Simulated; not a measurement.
**BaF2 (Frankdicksonite, Fm-3m): the cell at rest**

Aim: bring BaF2 (Frankdicksonite, Fm-3m) to small forces and stress, as phonons need.

Main program and level: unnamed code; DFT LDA, scalar-relativistic, plane waves, PAW; PAW set soft_1.

## 1. Starting point

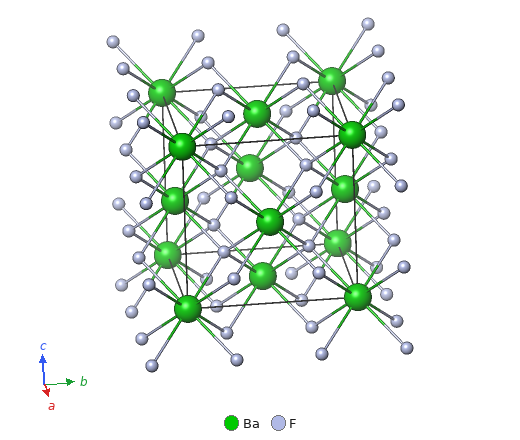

The starting structure, seen slightly off an axis (barium green, fluorine light blue). This picture shows the conventional cell, with its axes. Some periodic images of atoms are drawn too.

## 2. A coarse first look

First a cheap look: the gap decides the mesh and the occupations, the pressure tells how far the cell has to move.

Contents of input.yaml:

```yaml
crystal:
  lattice:
    - [0.0, 3.10005, 3.10005]
    - [3.10005, 0.0, 3.10005]
    - [3.10005, 3.10005, 0.0]
  atoms:
    - { symbol: Ba, position: [0.0, 0.0, 0.0] }
    - { symbol: F, position: [0.25, 0.25, 0.25] }
    - { symbol: F, position: [0.75, 0.75, 0.75] }
kpoints:
  mp_grid: { grid: [6, 6, 6] }
hamiltonian:
  xc: lda
  pseudopotentials: { kind: paw, paw: { folder: soft_1 }, xc_functional: pbe }
scf:
  occupations: { method: gaussian, width: 0.1 }
output:
  forces: true
  stress: true
  eigenvalues: true
```

Run with:

```console
$ dft run input.yaml --threads 4 --pin off --max-ram 10240MiB --backend cpu --events-out ev --progress --plain --runs-dir out
```

Numbers of over 12 decimals in the logs are rounded to 6 here.

The program printed:

```text
Engine: dft, x86_64-unknown-linux-gnu
Pseudopotentials: kind: paw
Pseudopotential: Ba, paw, valence charge 10, recommended cutoff 420 eV (normal), soft_1/Ba.paw
Pseudopotential: F, paw, valence charge 7, recommended cutoff 420 eV (normal), soft_1/F.paw
Functional definition: SPW92
  exchange = slater_x
  correlation = pw_c
Crystal: 3 atoms, lattice volume = 59.585 Å³
[...]
P = ⅓ Tr σ = -4.5788 GPa (-45.788 kbar)
--- Band table (eV; the first three rows and the last of 16) ---
  k-point 0: bands = [... 8 lower, 1.1856, 2.6081, 2.6081, 2.6081, 9.1633, 11.8933, 11.8933, 14.1153]
  k-point 1: bands = [... 8 lower, 1.4709, 2.4244, 2.5757, 2.5757, 9.7678, 11.8592, 11.8592, 13.7673]
  k-point 2: bands = [... 8 lower, 2.0327, 2.1516, 2.5344, 2.5344, 10.8829, 11.8463, 11.8463, 12.9097]
  k-point 15: bands = [... 8 lower, 2.3500, 2.3677, 2.3832, 2.5062, 9.9701, 12.0767, 12.7020, 13.2140]
[key lines of the parts left out:]
SCF converged after 7 iterations
Free energy (F): -7373.410280 eV
Fermi energy:    5.928309 eV
```

Run time: 6.2 s. Hardware: 4 threads of Intel Xeon Platinum 8488C (Sapphire Rapids), shared host; peak memory 0.43 GiB; 2.4 s of CPU time.

Numbers from this step:

```yaml
pressure: -4.579 GPa
gap_on_the_k_mesh: 6.474 eV
volume_per_atom: 19.86 Å³
direct_gap_on_mesh: 6.555 eV
```

The coarse mesh shows a gap of 6.47 eV and a pressure of -4.6 GPa.

## 3. Relaxation

The cell and atoms are relaxed, since residual forces and stress would shift the frequencies.

input.yaml: that of step 2 with these lines changed.

```diff
@@ -15,3 +15,3 @@
 scf:
-  occupations: { method: gaussian, width: 0.1 }
+  occupations: { method: gaussian, width: 0.02 }
 output:
@@ -20 +20,6 @@
   eigenvalues: true
+relax:
+  adjacent_minimum: "off"
+  f_tol: 0.005
+  max_steps: 80
+  cell: { stress_tol: 0.05 }
```

The program printed:

```text
[...]
Crystal: 3 atoms, lattice volume = 59.585 Å³
Basis set: ecut = 420 eV, 1211 PW (Γ)
Bands: 16, of which v1, the nominal top of the filled ones, is band 12 counted from 1 (11 counted from 0)
Symmetry: 48 space group operations
[...]
k-points: 16 of 216
[...]
SCF iter   1: F=—  HF=-7376.995735 eV  |F-HF|=—  |Δ(HF+E_count)|=         —  Δρ=1.63e-1  dr2=1.37e1  ethr=3.10e-3  ⟨swp⟩=10.3  Hψ=2002  notcnv=0
[...]
SCF iter   7: F=-7373.410280 eV  HF=-7373.410280 eV  |F-HF|=3.64e-11  |Δ(HF+E_count)|=   1.40e-9  Δρ=4.69e-7  dr2=7.84e-11  ethr=5.98e-11  ⟨swp⟩=2.0  Hψ=841  notcnv=0
SCF 1 converged in 7 iterations: F = -7373.410280 eV  dr2 = 7.84e-11
[...]
relax step   1: F+E_penalty+E_count = -7373.41028035 eV  Δ(F+E_penalty+E_count) = +0.000e0 eV  max|allowed force component| = 9.252e-18 eV/Å  Δτ_max = 0.0000 Å  P = -4.579 GPa  Ω = 59.585 Å³  (7 SCF iters, dr2 threshold 1.00e-7 eV, accepted)
Crystal: 3 atoms, lattice volume = 51.289 Å³
Basis set: ecut = 420 eV, 965 PW (Γ)
[...]
iter 1 solved again at ethr=3.08e-4 eV; its pass at ethr=3.10e-3 eV (dr2=7.38e-2 eV) is discarded
[...]
SCF iter   6: F=-7373.415679 eV  HF=-7373.415679 eV  |F-HF|=6.09e-9  |Δ(HF+E_count)|=   1.37e-6  Δρ=4.66e-6  dr2=1.10e-8  ethr=1.25e-9  ⟨swp⟩=6.3  Hψ=1372  notcnv=0
SCF 2 converged in 6 iterations: F = -7373.415679 eV  dr2 = 1.10e-8
relax step   2: F+E_penalty+E_count = -7373.41567924 eV  Δ(F+E_penalty+E_count) = -5.399e-3 eV  max|allowed force component| = 4.318e-17 eV/Å  Δτ_max = 0.0000 Å  P = +6.686 GPa  Ω = 51.289 Å³  energy of the carried Pulay correction = +2.131e-2 eV  (6 SCF iters, dr2 threshold 3.00e-7 eV, rejected (line search))
Crystal: 3 atoms, lattice volume = 55.909 Å³
Basis set: ecut = 420 eV, 1067 PW (Γ)
[...]
SCF iter   7: F=-7373.482099 eV  HF=-7373.482099 eV  |F-HF|=6.37e-12  |Δ(HF+E_count)|=   2.84e-9  Δρ=1.90e-7  dr2=1.28e-11  ethr=1.00e-12  ⟨swp⟩=5.1  Hψ=1464  notcnv=0
SCF 3 converged in 7 iterations: F = -7373.482099 eV  dr2 = 1.28e-11
relax step   3: F+E_penalty+E_count = -7373.48209895 eV  Δ(F+E_penalty+E_count) = -7.182e-2 eV  max|allowed force component| = 2.853e-17 eV/Å  Δτ_max = 0.0000 Å  P = -0.670 GPa  Ω = 55.909 Å³  energy of the carried Pulay correction = +9.061e-3 eV  (7 SCF iters, accepted)
[...]
relax step   4: F+E_penalty+E_count = -7373.48467062 eV  Δ(F+E_penalty+E_count) = -2.572e-3 eV  max|allowed force component| = 4.318e-17 eV/Å  Δτ_max = 0.0000 Å  P = +0.087 GPa  Ω = 55.324 Å³  energy of the carried Pulay correction = +1.056e-2 eV  (5 SCF iters, dr2 threshold 3.00e-7 eV, accepted)
[...]
relax step   5: F+E_penalty+E_count = -7373.48452545 eV  Δ(F+E_penalty+E_count) = +1.452e-4 eV  max|allowed force component| = 5.705e-17 eV/Å  Δτ_max = 0.0000 Å  P = +0.003 GPa  Ω = 55.388 Å³  energy of the carried Pulay correction = +1.039e-2 eV  (4 SCF iters, dr2 threshold 1.88e-8 eV, accepted)
[...]
relax step   6: F+E_penalty+E_count = -7373.47774091 eV  Δ(F+E_penalty+E_count) = +6.785e-3 eV  max|allowed force component| = 3.701e-17 eV/Å  Δτ_max = 0.0000 Å  P = -0.255 GPa  Ω = 55.388 Å³  stress off target by 2.55e-1 GPa  SCF on the basis re-selected at this cell (its energy is not comparable with the rows above)  (6 SCF iters)
[...]
relax step   7: F+E_penalty+E_count = -7373.47835693 eV  Δ(F+E_penalty+E_count) = -6.160e-4 eV  max|allowed force component| = 4.472e-17 eV/Å  Δτ_max = 0.0000 Å  P = +0.003 GPa  Ω = 55.196 Å³  energy of the carried Pulay correction = +4.640e-4 eV  (4 SCF iters, dr2 threshold 1.63e-7 eV, accepted)
[...]
SCF iter   1: F=—  HF=-7373.477971 eV  |F-HF|=—  |Δ(HF+E_count)|=         —  Δρ=1.81e-5  dr2=8.92e-8  ethr=1.37e-6  ⟨swp⟩=2.6  Hψ=2304  notcnv=0
eigensolver tolerance schedule: the retry pair's looser diagonalisation over-reported the residual by 3675.89 of it (diagonalisation noise at an unbounded share of the residual, at the tolerance the schedule requests for it); recorded, not acted on — ethr = c·dr2/N_el stays at c = 1.0e-1
[...]
SCF iter   2: F=—  HF=-7373.477972 eV  |F-HF|=—  |Δ(HF+E_count)|=   5.47e-7  Δρ=8.80e-6  dr2=2.46e-8  ethr=3.72e-10  ⟨swp⟩=2.7  Hψ=482  notcnv=0
[...]
SCF iter   5: F=-7373.477972 eV  HF=-7373.477972 eV  |F-HF|=9.09e-13  |Δ(HF+E_count)|=  6.91e-11  Δρ=1.48e-7  dr2=6.03e-12  ethr=1.00e-12  ⟨swp⟩=4.1  Hψ=1279  notcnv=0
SCF 8 converged in 5 iterations: F = -7373.477972 eV  dr2 = 6.03e-12
relax step   8: F+E_penalty+E_count = -7373.47797204 eV  Δ(F+E_penalty+E_count) = +3.849e-4 eV  max|allowed force component| = 3.392e-17 eV/Å  Δτ_max = 0.0000 Å  P = -0.007 GPa  Ω = 55.196 Å³  stress off target by 7.20e-3 GPa  SCF on the basis re-selected at this cell (its energy is not comparable with the rows above)  (5 SCF iters)
[...]
SCF converged after 5 iterations
Free energy (F): -7373.477972 eV
[...]
Internal energy: -7373.477972 eV  (E = F + TS)
E sigma→0 (E₀):  -7373.477972 eV
Fermi energy:    6.832929 eV
[...]
--- Stress (GPa, compression-positive) ---
       -0.007200      -0.000000      -0.000000
       -0.000000      -0.007200       0.000000
       -0.000000      -0.000000      -0.007200
  P = ⅓ Tr σ = -0.0072 GPa (-0.072 kbar)
--- Band table (eV; the first three rows and the last of 16) ---
  k-point 0: bands = [... 8 lower, 1.6760, 3.3046, 3.3046, 3.3046, 10.2350, 12.9161, 12.9161, 15.4888]
  k-point 1: bands = [... 8 lower, 2.0246, 3.1057, 3.2779, 3.2779, 10.8725, 12.8850, 12.8850, 15.1046]
  k-point 2: bands = [... 8 lower, 2.6805, 2.8394, 3.2632, 3.2632, 11.9906, 12.8859, 12.8859, 14.1019]
  k-point 15: bands = [... 8 lower, 3.0190, 3.0279, 3.1355, 3.1521, 10.8343, 13.2568, 13.8237, 14.4883]
--- Relaxed structure (6 steps of the walk, 5 accepted, 2 SCFs on fresh bases) ---
  F+E_penalty+E_count = -7373.47797204 eV   max|allowed force component| = 3.392e-17 eV/Å   (the final SCF, on the basis selected at the relaxed cell)
  cell:  # Å, volume = 55.1957 Å³
    - [0, 3.021981, 3.021981]
    - [3.021981, 0, 3.021981]
    - [3.021981, 3.021981, 0]
  atoms:
    - { symbol: Ba, position: [0, 0, 0] }
    - { symbol: F, position: [0.25, 0.25, 0.25] }
    - { symbol: F, position: [0.75, 0.75, 0.75] }
```

Wall time 3.2 s (4 threads); peak memory 0.41 GiB.

Step by step:

```csv
step,energy less that of the first step (eV),largest force component (eV/Å),pressure (GPa),volume (Å³)
1,0.0000,0.0000,-4.58,59.58
2,-0.0054,0.0000,6.69,51.29
3,-0.0718,0.0000,-0.67,55.91
4,-0.0744,0.0000,0.09,55.32
5,-0.0742,0.0000,0.00,55.39
6*,-0.0675,0.0000,-0.26,55.39
7,-0.0681,0.0000,0.00,55.20
8*,-0.0677,0.0000,-0.01,55.20
```

Relaxation steps marked * repeat the geometry before them on a plane-wave basis chosen anew for their cell, so energy and pressure can jump there. Relaxation step 2 was tried and not accepted.

Forces are held to the 48 operations that the run works with; a distortion that breaks them can't arise in this run.

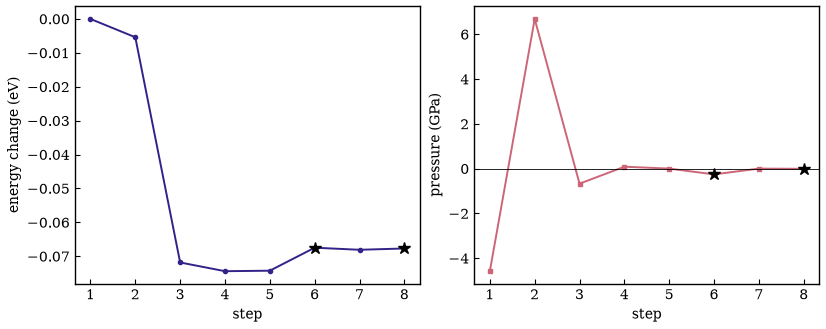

Energy and pressure along the relaxation. Stars mark steps on a basis chosen anew.

```csv
"conventional cell, symmetrised",before,after,change
a (Å),6.200,6.044,-2.5 %
b (Å),6.200,6.044,-2.5 %
c (Å),6.200,6.044,-2.5 %
volume (Å³/atom),19.86,18.40,-7.4 %
```

The relaxed structure:

```xyz
3
Lattice="0.0000 3.0220 3.0220 3.0220 0.0000 3.0220 3.0220 3.0220 0.0000" Properties=species:S:1:pos:R:3 pbc="T T T"
Ba    0.0000    0.0000    0.0000
F     1.5110    1.5110    1.5110
F     4.5330    4.5330    4.5330
```

This step gave:

```
pressure           : -0.007200 GPa
gap on the k-mesh  : 6.804 eV
volume per atom    : 18.40 Å³
direct gap on mesh : 6.930 eV
```

In this step the volume went from 19.86 to 18.40 Å³/atom.

## 4. Tight relaxation

Phonons need a cell at rest on their own settings, so the relaxation is repeated with tight tolerances on forces and stress on the k mesh and occupations of the first response run.

input.yaml, the sections that differ from step 3:

```yaml
crystal:
  lattice:
    - [0.0, 3.0219807682, 3.0219807682]
    - [3.0219807682, 0.0, 3.0219807682]
    - [3.0219807682, 3.0219807682, 0.0]
  atoms:
    - { symbol: Ba, position: [0.0, 0.0, 0.0] }
    - { symbol: F, position: [0.25, 0.25, 0.25] }
    - { symbol: F, position: [0.75, 0.75, 0.75] }
kpoints:
  mp_grid: { grid: [8, 8, 8] }
scf:
  occupations: { method: fixed }
relax:
  adjacent_minimum: "off"
  f_tol: 0.001
  max_steps: 60
  cell: { stress_tol: 0.01 }
# hamiltonian, output: as in step 3
```

The program printed:

```text
[...]
Crystal: 3 atoms, lattice volume = 55.196 Å³
Basis set: ecut = 420 eV, 1067 PW (Γ)
Bands: 16, of which v1, the nominal top of the filled ones, is band 12 counted from 1 (11 counted from 0)
[... 1 set-up line as in the run before ...]
[...]
k-points: 29 of 512
[...]
--- Relaxed structure (1 steps of the walk, 1 accepted, 1 SCFs on fresh bases) ---
[...]
cell:  # Å, volume = 55.1957 Å³
    - [0.0, 3.0219807682, 3.0219807682]
    - [3.0219807682, 0.0, 3.0219807682]
    - [3.0219807682, 3.0219807682, 0.0]
  atoms:
    - { symbol: Ba, position: [0.0, 0.0, 0.0] }
    - { symbol: F, position: [0.250000, 0.250000, 0.250000] }
    - { symbol: F, position: [0.75, 0.75, 0.75] }
[key lines of the parts left out:]
SCF converged after 6 iterations
Free energy (F): -7373.477775 eV
Fermi energy:    3.471493 eV
P = ⅓ Tr σ = -0.0084 GPa (-0.084 kbar)
```

The job ended after 1.2 s (4 threads; peak memory 0.39 GiB; 3.2 s of CPU time).

Little changed from the start: no atom moved by 0.005 Å and no cell edge by 0.1 %.

This step gave:

* pressure: -0.008364 GPa
* gap on the k-mesh: 6.763 eV

The forces vanish by symmetry and the pressure is -0.008 GPa, within the tolerances set. The cell now holds 18.40 Å³/atom.

## 5. Results

| Property | Result |
| --- | --- |
| space group after relaxation (within 0.01 Å) | Fm-3m |
| lattice constant a | 6.044 Å |
| lattice constant b | 6.044 Å |
| lattice constant c | 6.044 Å |
| volume per atom | 18.4 Å³ |
| gap on the k-mesh | 6.76 eV |

**Reading.** The forces vanish by symmetry and the pressure is -0.008 GPa, within the tolerances set. The cell now holds 18.40 Å³/atom. The relaxation keeps the symmetry of its start, so it says nothing on stability against lower symmetry. Spin-orbit coupling is left out, which can matter for the heavy elements here. The PAW files were made for PBE and serve the other functionals too.

[Logs are printed without paths, hosts, clocks, repeated set-up lines and the standing remarks that a program may print on its own settings, such as how far it seeks lower states.]

[Hosts, paths, dates, database ids (printed as entryN), source tags and the programs' standing remarks are cut or masked in the printed files.]
